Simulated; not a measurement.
## CdTe: phonon calculation

The run: phonon calculation of CdTe (P6₃mc, 4 atoms in the cell). Method and program: DFT, r2SCAN, PAW with the program's default frozen-core files, scalar-relativistic; harmonic phonons by finite displacements, no spin polarisation.

The structure derives from a Materials Project entry. It belongs to a series of runs on one base structure; here: zone-centre phonons by PAW under 15 GPa.

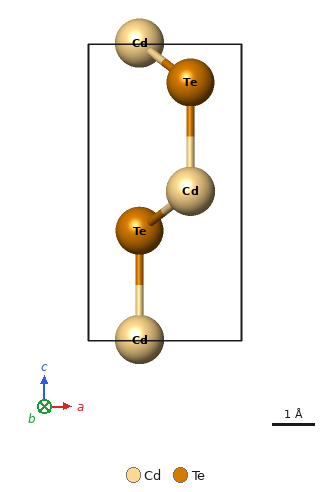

**Figure 1.** The structure as given in the input (ball-and-stick view of the cell of the calculation, along the b axis). Near neighbours in the crystal (not all of them lie inside the picture): Cd has 4 Te at 2.63 to 2.64 Å; Te has 4 Cd at 2.63 to 2.64 Å.

Summary:

| quantity | value |
| --- | --- |
| outcome | converged |
| space group (tolerance 0.01 Å) | P6₃mc (186) |
| electrons treated | 72 |
| free energy | −30527.1898 eV |
| Fermi energy | 10.283 eV |
| gap on the k-point mesh | 1.88 eV |
| largest force (length of the vector) | 0.001 eV/Å |
| hardware | 1 thread of Arm Neoverse V1, 24 GiB of memory available, shared host |
| wall time | 3.5 min |
| peak memory | 0.88 GiB |

Input:
```yaml
crystal:
  lattice:
    - [4.26535439881, 0.0, 0.0]
    - [-2.13267719941, 3.69390526551, 0.0]
    - [0.0, 0.0, 7.16139695966]
  atoms:
    - { symbol: Cd, position: [0.333333333333, 0.666666666667, 0.003909769483] }
    - { symbol: Cd, position: [0.666666666667, 0.333333333333, 0.503909769483] }
    - { symbol: Te, position: [0.333333333333, 0.666666666667, 0.371090230517] }
    - { symbol: Te, position: [0.666666666667, 0.333333333333, 0.871090230517] }
kpoints:
  mp_grid: { grid: [6, 6, 4] }
scf:
  occupations: { method: fixed }
hamiltonian:
  xc: r2scan
  pseudopotentials: { kind: paw }
phonons:
  supercell: [1, 1, 1]
```

Run as:
```bash
dft run input.yaml --threads 1 --pin off --max-ram 3072MiB --backend cpu --events-out ev --progress --plain --runs-dir out
```

What the program printed:
```
Engine: dft, aarch64-unknown-linux-gnu
Pseudopotentials: kind: paw
Pseudopotential: Cd, paw, valence charge 20, recommended cutoff 500 eV (meta_gga), Cd.paw
Pseudopotential: Te, paw, valence charge 16, recommended cutoff 500 eV (meta_gga), Te.paw
Functional definition: r2SCAN
  parameter k0 = 0.174
  parameter k1 = 0.065
  parameter a1 = 4.9479
  exchange = r2scan_x(k0 = k0, k1 = k1, a1 = a1)
  correlation = r2scan_c
Crystal: 4 atoms, lattice volume = 112.834 Å³
Basis set: ecut = 500 eV, 2865 PW (Γ), exchange–correlation on 160×160×270 points (125 copies of the dense FFT grid, shifted against one another)
Bands: 44, of which v1, the nominal top of the filled ones, is band 36 counted from 1 (35 counted from 0)
Symmetry: 12 space group operations
k-points: 21 of 144 (time reversal used)
Non-local potential: Cd, projectors of the file, l = 0: 3, l = 1: 2, l = 2: 2, l = 3: 1
Non-local potential: Te, projectors of the file, l = 0: 2, l = 1: 2, l = 2: 2, l = 3: 2
PAW form: soft (Blöchl's): semilocal exchange-correlation on the pseudo side does not see the compensation charge
PAW frozen core: Cd, regenerated for the run's functional (the file was generated under x = pbe(κ = 0.804, μ = 0.2195149727645171), c = pbe(β = 0.06672455060314922))
PAW frozen core: Te, regenerated for the run's functional (the file was generated under x = pbe(κ = 0.804, μ = 0.2195149727645171), c = pbe(β = 0.06672455060314922))
PAW one-centre angular grid: Cd, 590 points (default); XC on 160 Gauss nodes
PAW one-centre angular grid: Te, 590 points (default); XC on 160 Gauss nodes
Initial density: superposition of atomic densities (neutral atoms: chi_scale 0, normalization atom), corrected by the library's trained network
Initial wavefunctions: pseudopotential atomic-orbital guess
Functional: x = r2scan, c = r2scan; τ floored in thin density (d = 2e-4 eV/Å³)
SCF iter   1: F=—  HF=-30527.158880 eV  |F-HF|=—  |Δ(HF+E_count)|=         —  Δρ=4.87e-3  dr2=1.63e-2  dr2_τ=2.43e-2  ethr=1.77e-3  ⟨swp⟩=5.0  Hψ=2985  notcnv=0  defer=122
preconditioner: auto → Resta (q_TF=auto, 2.531 Å⁻¹)  ε∞=3.6  [insulator: Δε(μ)=1.826 eV  Ē_g=12.982 eV  n_scr=34 (ndim 8)  ℏωp=21.0 eV  f_vac=0.131  ε∞_Penn≈3.6]
SCF iter   2: F=—  HF=-30527.187462 eV  |F-HF|=—  |Δ(HF+E_count)|=   2.86e-2  Δρ=2.60e-3  dr2=2.95e-3  dr2_τ=6.79e-4  ethr=2.27e-5  ⟨swp⟩=3.0  Hψ=1556  notcnv=0  defer=124
SCF iter   3: F=—  HF=-30527.189496 eV  |F-HF|=—  |Δ(HF+E_count)|=   2.03e-3  Δρ=7.74e-4  dr2=3.78e-4  dr2_τ=3.14e-5  ethr=4.10e-6  ⟨swp⟩=2.9  Hψ=1573  notcnv=0  defer=124
SCF iter   4: F=—  HF=-30527.189752 eV  |F-HF|=—  |Δ(HF+E_count)|=   2.56e-4  Δρ=1.15e-4  dr2=2.02e-5  dr2_τ=9.44e-7  ethr=5.26e-7  ⟨swp⟩=2.0  Hψ=1327  notcnv=0  defer=124
SCF iter   5: F=—  HF=-30527.189783 eV  |F-HF|=—  |Δ(HF+E_count)|=   3.05e-5  Δρ=5.05e-5  dr2=3.77e-6  dr2_τ=7.84e-8  ethr=2.80e-8  ⟨swp⟩=2.0  Hψ=1458  notcnv=0  defer=74
SCF iter   6: F=—  HF=-30527.189784 eV  |F-HF|=—  |Δ(HF+E_count)|=   1.58e-6  Δρ=8.72e-6  dr2=1.01e-7  dr2_τ=1.54e-9  ethr=5.24e-9  ⟨swp⟩=2.0  Hψ=1248  notcnv=0  defer=59
SCF iter   7: F=—  HF=-30527.189784 eV  |F-HF|=—  |Δ(HF+E_count)|=   8.24e-8  Δρ=3.39e-6  dr2=1.13e-8  dr2_τ=6.45e-10  ethr=1.40e-10  ⟨swp⟩=2.0  Hψ=1458  notcnv=0  defer=60
SCF iter   8: F=—  HF=-30527.189784 eV  |F-HF|=—  |Δ(HF+E_count)|=   2.05e-9  Δρ=6.96e-7  dr2=3.78e-10  dr2_τ=1.83e-11  ethr=1.57e-11  ⟨swp⟩=2.0  Hψ=1584  notcnv=0  defer=60
SCF iter   9: F=-30527.189784 eV  HF=-30527.189784 eV  |F-HF|=1.46e-11  |Δ(HF+E_count)|=  3.31e-10  Δρ=1.11e-7  dr2=1.26e-11  dr2_τ=8.26e-13  ethr=1.00e-12  ⟨swp⟩=12.8  Hψ=5119  notcnv=0
SCF 1 converged in 9 iterations: F = -30527.189784 eV  dr2 = 1.26e-11
  greatest PAW one-centre occupation: 1.001 electrons in one spin orbital (limit 2), on the Cd atom at site 1 (counted from 0), in its partial waves of l = 1
Initial density: handed on by an earlier stage of this run
Initial wavefunctions: those handed on with the density
iter 1 solved again at ethr=1.00e-12 eV; its pass at ethr=3.10e-3 eV (dr2=1.27e-11 eV) is discarded
SCF iter   1: F=—  HF=-30527.189784 eV  |F-HF|=—  |Δ(HF+E_count)|=         —  Δρ=1.11e-7  dr2=1.26e-11  dr2_τ=8.26e-13  ethr=1.00e-12  ⟨swp⟩=2.2  Hψ=3264  notcnv=0
preconditioner: auto → Resta (q_TF=auto, 2.531 Å⁻¹)  ε∞=3.6  [insulator: Δε(μ)=1.875 eV  Ē_g=12.920 eV  n_scr=34 (ndim 8)  ℏωp=21.0 eV  f_vac=0.129  ε∞_Penn≈3.6]
SCF iter   2: F=-30527.189784 eV  HF=-30527.189784 eV  |F-HF|=7.28e-12  |Δ(HF+E_count)|=  1.82e-11  Δρ=6.00e-8  dr2=4.14e-12  dr2_τ=9.06e-14  ethr=1.00e-12  ⟨swp⟩=4.0  Hψ=2718  notcnv=0
SCF 2 converged in 2 iterations: F = -30527.189784 eV  dr2 = 4.14e-12
Symmetry: 2 space group operations
k-points: 47 of 144 (time reversal used)
iter 1 solved again at ethr=7.71e-8 eV; its pass at ethr=3.10e-3 eV (dr2=5.55e-5 eV) is discarded
SCF iter   1: F=—  HF=-30527.189752 eV  |F-HF|=—  |Δ(HF+E_count)|=         —  Δρ=3.60e-5  dr2=2.27e-6  dr2_τ=3.01e-7  ethr=7.71e-8  ⟨swp⟩=3.0  Hψ=8165  notcnv=0  defer=245
SCF iter   2: F=—  HF=-30527.189755 eV  |F-HF|=—  |Δ(HF+E_count)|=   3.15e-6  Δρ=1.75e-5  dr2=4.10e-7  dr2_τ=3.76e-8  ethr=3.16e-9  ⟨swp⟩=2.0  Hψ=2790  notcnv=0  defer=123
SCF iter   3: F=—  HF=-30527.189755 eV  |F-HF|=—  |Δ(HF+E_count)|=   2.10e-7  Δρ=6.35e-6  dr2=5.50e-8  dr2_τ=2.59e-9  ethr=5.69e-10  ⟨swp⟩=2.0  Hψ=2774  notcnv=0  defer=123
SCF iter   4: F=—  HF=-30527.189755 eV  |F-HF|=—  |Δ(HF+E_count)|=   3.20e-8  Δρ=1.32e-6  dr2=2.82e-9  dr2_τ=8.97e-11  ethr=7.65e-11  ⟨swp⟩=2.0  Hψ=2858  notcnv=0  defer=123
SCF iter   5: F=—  HF=-30527.189755 eV  |F-HF|=—  |Δ(HF+E_count)|=  8.00e-10  Δρ=5.99e-7  dr2=3.85e-10  dr2_τ=1.86e-11  ethr=3.92e-12  ⟨swp⟩=2.1  Hψ=3427  notcnv=0  defer=123
SCF iter   6: F=—  HF=-30527.189755 eV  |F-HF|=—  |Δ(HF+E_count)|=  8.00e-11  Δρ=1.49e-7  dr2=2.44e-11  dr2_τ=1.27e-12  ethr=1.00e-12  ⟨swp⟩=2.0  Hψ=2704  notcnv=0  defer=123
SCF iter   7: F=-30527.189755 eV  HF=-30527.189755 eV  |F-HF|=3.64e-12  |Δ(HF+E_count)|=  3.64e-12  Δρ=4.76e-8  dr2=2.25e-12  dr2_τ=1.21e-13  ethr=1.00e-12  ⟨swp⟩=6.0  Hψ=8954  notcnv=0
SCF 3 converged in 7 iterations: F = -30527.189755 eV  dr2 = 2.25e-12
iter 1 solved again at ethr=1.00e-12 eV; its pass at ethr=3.10e-3 eV (dr2=3.73e-10 eV) is discarded
SCF iter   1: F=—  HF=-30527.189757 eV  |F-HF|=—  |Δ(HF+E_count)|=         —  Δρ=1.75e-6  dr2=1.56e-9  dr2_τ=5.52e-8  ethr=1.00e-12  ⟨swp⟩=3.0  Hψ=8518  notcnv=0  defer=123
SCF iter   2: F=—  HF=-30527.189757 eV  |F-HF|=—  |Δ(HF+E_count)|=   3.48e-8  Δρ=5.92e-7  dr2=1.45e-10  dr2_τ=7.93e-11  ethr=1.00e-12  ⟨swp⟩=3.0  Hψ=4082  notcnv=0  defer=123
SCF iter   3: F=—  HF=-30527.189757 eV  |F-HF|=—  |Δ(HF+E_count)|=  5.46e-11  Δρ=3.48e-7  dr2=4.87e-11  dr2_τ=7.70e-12  ethr=1.00e-12  ⟨swp⟩=1.0  Hψ=1945  notcnv=0  defer=123
SCF iter   4: F=-30527.189757 eV  HF=-30527.189757 eV  |F-HF|=7.28e-12  |Δ(HF+E_count)|=  3.27e-11  Δρ=3.80e-8  dr2=1.50e-12  dr2_τ=1.04e-13  ethr=1.00e-12  ⟨swp⟩=5.5  Hψ=9300  notcnv=0
SCF 4 converged in 4 iterations: F = -30527.189757 eV  dr2 = 1.50e-12
  greatest PAW one-centre occupation: 1.001 electrons in one spin orbital (limit 2), on the Cd atom at site 0 (counted from 0), in its partial waves of l = 1
iter 1 solved again at ethr=7.54e-9 eV; its pass at ethr=3.10e-3 eV (dr2=5.43e-6 eV) is discarded
SCF iter   1: F=—  HF=-30527.189753 eV  |F-HF|=—  |Δ(HF+E_count)|=         —  Δρ=3.48e-5  dr2=1.70e-6  dr2_τ=2.65e-7  ethr=7.54e-9  ⟨swp⟩=3.6  Hψ=8746  notcnv=0  defer=228
preconditioner: auto → Resta (q_TF=auto, 2.531 Å⁻¹)  ε∞=3.6  [insulator: Δε(μ)=1.876 eV  Ē_g=12.920 eV  n_scr=34 (ndim 8)  ℏωp=21.0 eV  f_vac=0.129  ε∞_Penn≈3.6]
SCF iter   2: F=—  HF=-30527.189754 eV  |F-HF|=—  |Δ(HF+E_count)|=   1.13e-6  Δρ=1.75e-5  dr2=3.05e-7  dr2_τ=2.69e-8  ethr=2.36e-9  ⟨swp⟩=2.0  Hψ=2773  notcnv=0  defer=229
SCF iter   3: F=—  HF=-30527.189754 eV  |F-HF|=—  |Δ(HF+E_count)|=   2.37e-7  Δρ=5.80e-6  dr2=3.05e-8  dr2_τ=2.06e-9  ethr=4.24e-10  ⟨swp⟩=2.0  Hψ=2791  notcnv=0  defer=229
SCF iter   4: F=—  HF=-30527.189754 eV  |F-HF|=—  |Δ(HF+E_count)|=   3.16e-8  Δρ=1.36e-6  dr2=2.45e-9  dr2_τ=1.11e-10  ethr=4.24e-11  ⟨swp⟩=2.0  Hψ=3449  notcnv=0  defer=229
SCF iter   5: F=—  HF=-30527.189754 eV  |F-HF|=—  |Δ(HF+E_count)|=   1.29e-9  Δρ=4.10e-7  dr2=1.85e-10  dr2_τ=8.74e-12  ethr=3.40e-12  ⟨swp⟩=2.0  Hψ=2791  notcnv=0  defer=229
SCF iter   6: F=—  HF=-30527.189754 eV  |F-HF|=—  |Δ(HF+E_count)|=  1.27e-10  Δρ=9.74e-8  dr2=1.25e-11  dr2_τ=9.02e-13  ethr=1.00e-12  ⟨swp⟩=2.2  Hψ=2762  notcnv=0  defer=229
SCF iter   7: F=-30527.189754 eV  HF=-30527.189754 eV  |F-HF|=3.64e-12  |Δ(HF+E_count)|=  1.09e-11  Δρ=3.26e-8  dr2=1.25e-12  dr2_τ=7.16e-14  ethr=1.00e-12  ⟨swp⟩=6.0  Hψ=8882  notcnv=0
SCF 5 converged in 7 iterations: F = -30527.189754 eV  dr2 = 1.25e-12
iter 1 solved again at ethr=1.08e-12 eV; its pass at ethr=3.10e-3 eV (dr2=7.78e-10 eV) is discarded
SCF iter   1: F=—  HF=-30527.189752 eV  |F-HF|=—  |Δ(HF+E_count)|=         —  Δρ=7.25e-7  dr2=3.06e-10  dr2_τ=8.10e-9  ethr=1.08e-12  ⟨swp⟩=3.0  Hψ=8855  notcnv=0  defer=123
SCF iter   2: F=—  HF=-30527.189752 eV  |F-HF|=—  |Δ(HF+E_count)|=   1.07e-9  Δρ=3.97e-7  dr2=9.28e-11  dr2_τ=1.97e-12  ethr=1.00e-12  ⟨swp⟩=2.0  Hψ=2773  notcnv=0  defer=123
SCF iter   3: F=-30527.189752 eV  HF=-30527.189752 eV  |F-HF|=1.09e-11  |Δ(HF+E_count)|=  2.55e-11  Δρ=6.82e-8  dr2=4.96e-12  dr2_τ=2.07e-13  ethr=1.00e-12  ⟨swp⟩=5.9  Hψ=9620  notcnv=0
SCF 6 converged in 3 iterations: F = -30527.189752 eV  dr2 = 4.96e-12
SCF converged after 2 iterations
Free energy (F): -30527.189784 eV
Harris-Foulkes:  -30527.189784 eV  (|F-HF|=7.28e-12)
Internal energy: -30527.189784 eV  (E = F + TS)
E sigma→0 (E₀):  -30527.189784 eV
Fermi energy:    10.283371 eV
--- Per-component energies (eV) ---
  E_band       = -1486.802858
  E_kinetic    = 1381.736366
  E_local      = -10019.739006  (includes V_loc(G=0)·N_el)
  E_nonlocal   = -551.884868
  E_hartree    = 5140.612850
  E_xc         = -572.745822
  E_vxc        = -723.540280  (∫ρ·V_xc dr)
  E_paw        = -17584.153446  (= ΣΔE_a)
  E_vpaw       = -1903.344890  (= ΣTr[D̂ρ^β])
  E_aug_tail   = -0.000066  (compensation charges beyond the density's cutoff)
  E_vtau       = 48.744219  (kinetic-family band-sum trace: ∫τ·v_τ [+ j·A + Jᵃ·Aᵃ] dr)
  E_ewald      = -8320.455962
  E_core_change = -0.559830  (= ΣΔE_core)
  E_smearing   = -0.000000  (= −TS)
  E_closure    = -0.000000  (closes the sum)
  Σ components = -30527.189784   (vs F -30527.189784, Δ=0.00e0)
--- Forces (eV/Å), atoms counted from 1 ---
  atom   1  Cd     0.00000000     0.00000000    -0.00073573
  atom   2  Cd     0.00000000    -0.00000000    -0.00073573
  atom   3  Te     0.00000000     0.00000000     0.00073609
  atom   4  Te    -0.00000000    -0.00000000     0.00073609
  max |Σ_I F_I| component: 7.01e-7 eV/Å
--- Band table (eV; the first three rows and the last of 21) ---
  k-point 0: bands = ["-95.3604", "-95.3604", "-55.5173", "-55.5171", "-55.5122", "-55.5122", "-55.5122", "-55.5122", "-27.1272", "-27.1265", "-27.1159", "-27.1159", "-27.1159", "-27.1159", "-27.0943", "-27.0943", "-27.0935", "-27.0935", "-2.6453", "-2.0400", "0.7365", "0.7823", "0.7823", "0.8741", "0.8741", "1.1844", "1.1844", "1.2326", "1.2326", "1.7127", "4.3470", "9.1626", "9.1626", "10.0051", "10.2834", "10.2834", "12.1586", "12.6805", "15.0869", "15.0869", "15.0956", "16.5024", "16.5024", "18.2483"]
  k-point 1: bands = ["-95.3604", "-95.3604", "-55.5173", "-55.5171", "-55.5122", "-55.5122", "-55.5122", "-55.5122", "-27.1271", "-27.1266", "-27.1159", "-27.1159", "-27.1159", "-27.1159", "-27.0942", "-27.0942", "-27.0936", "-27.0936", "-2.5558", "-2.1249", "0.7865", "0.7934", "0.7934", "0.8580", "0.8580", "1.1933", "1.1933", "1.2276", "1.2276", "1.3896", "5.1145", "8.6830", "9.3055", "9.3055", "10.0925", "10.0925", "12.8120", "13.1045", "15.0234", "15.2223", "15.2223", "16.1768", "16.1768", "17.8815"]
  k-point 2: bands = ["-95.3605", "-95.3605", "-55.5172", "-55.5172", "-55.5122", "-55.5122", "-55.5122", "-55.5122", "-27.1269", "-27.1269", "-27.1159", "-27.1159", "-27.1159", "-27.1159", "-27.0939", "-27.0939", "-27.0939", "-27.0939", "-2.3384", "-2.3384", "0.8232", "0.8232", "0.8232", "0.8232", "0.9833", "0.9833", "1.2124", "1.2124", "1.2124", "1.2124", "6.7601", "6.7601", "9.6758", "9.6758", "9.6758", "9.6758", "13.1591", "13.1591", "15.6200", "15.6200", "15.6200", "15.6200", "16.2756", "16.2756"]
  k-point 20: bands = ["-95.3604", "-95.3604", "-55.5172", "-55.5172", "-55.5124", "-55.5124", "-55.5124", "-55.5124", "-27.1260", "-27.1260", "-27.1163", "-27.1163", "-27.1159", "-27.1159", "-27.0934", "-27.0934", "-27.0931", "-27.0931", "-1.8788", "-1.8788", "0.9353", "0.9353", "0.9393", "0.9393", "1.1719", "1.1719", "1.1871", "1.1871", "2.0618", "2.0618", "4.8404", "4.8404", "6.7411", "6.7411", "8.4252", "8.4252", "13.5147", "13.5147", "15.1890", "15.1890", "16.8959", "16.8959", "18.4991", "18.4991"]
--- Phonons: 4 displaced members + reference (amplitude 0.0025 Å, Σ member SCF iterations 21) ---
  symmetry images taken by strict's conditions (phonons.symmetry_images: auto; settled by no image being taken that strict refuses)
  ASR residual: 7.712e-5 → 0.000e0 eV/Å²; symmetrization residual: 9.393e-5 eV/Å²
  largest component of a force at the reference: 7.4e-4 eV/Å
  ASR residual per site (eV/Å²): 7.71e-5 7.71e-5 2.63e-5 2.63e-5
  Γ frequencies (cm⁻¹): -32.18 -32.18 0.00 0.00 0.00 128.82 194.97 194.97 201.05 201.05 204.63 208.27
  density of states and harmonic sums: on the 17×17×9 q-mesh, interpolated from the force constants of a 1×1×1 supercell (no non-analytic term)
  largest difference from the sums on the solved wave vectors: F 9.76e-1 eV, S 1.40e-3 and C_V 4.23e-4 eV/K
  zero-point energy: 0.101351 eV/cell   skipped modes (ω ≤ 0): 39, of them read as no rigid motion or as one in doubt: 36 (8.689e-2 modes/cell left out, lowest -32.18 cm⁻¹)   left out of the sums: 7.34e-3 of the cell's modes: C_V's classical limit lies that fraction below 3 k_B per atom; for a crystal, a wire or a layer, F and S can be off by more, and a phonons.interpolated_qmesh denser along its periods is the remedy for the sampling
```

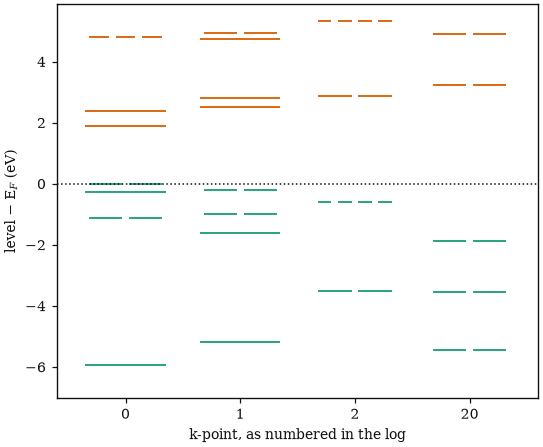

**Figure 2.** Kohn–Sham levels near the Fermi level (dotted) at the few k-points that the log prints; levels within 0.02 eV of each other stand side by side. Among these points the highest filled and lowest empty levels are 1.88 eV apart, which is the gap on the mesh.
